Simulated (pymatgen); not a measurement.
# NaCo₂O₄: X-ray and neutron lines compared

NaCo₂O₄ in the orthorhombic space group Pmmn, a = 5.585 Å, b = 10.994 Å and c = 4.840 Å (computed by DFT). The two patterns below are simulations from the same structure, for Co Kα radiation (1.7903 Å) and neutrons of 1.5402 Å (without magnetic scattering). The axis Q = 4π sin θ/λ doesn’t depend on the wavelength, so lines of the same planes stand at the same place.

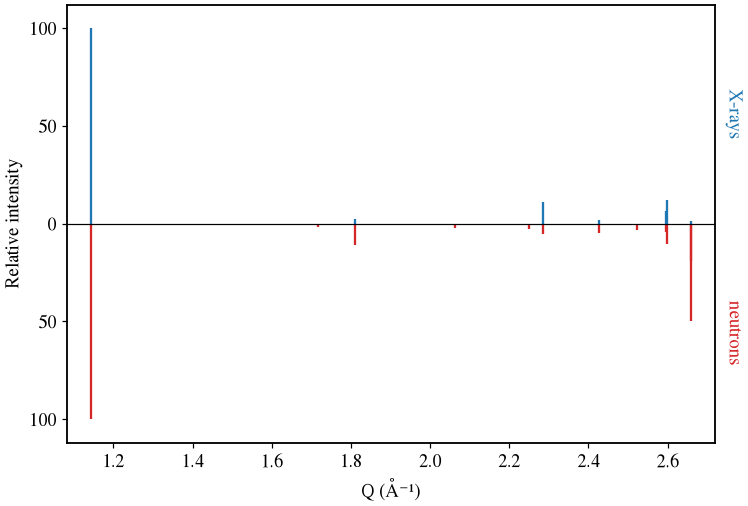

(020), at d = 5.497 Å, is the strongest line with both in the range shown. (211) goes from 1 % with X-rays to 50 % with neutrons. X-rays scatter from electrons, so Co with 27 of them outweighs O with 8, and the atoms' scattering falls off towards high Q. Neutrons scatter from nuclei, without such a fall-off, and with scattering lengths that have nothing to do with the number of electrons: 2.5 fm for Co, 3.6 fm for Na and 5.8 fm for O. Both patterns are scaled to their strongest line in the range shown; lines under about 1 % are missing. Whether NaCo₂O₄ takes this structure at room conditions isn't tested here.

Run times and hardware (pymatgen, NaCo2O4), all on 1 thread of Arm Neoverse V1, shared host:

| run | wall time |
| --- | --- |
| X-ray powder pattern | 1.5 s |
| neutron powder pattern | 1.5 s |
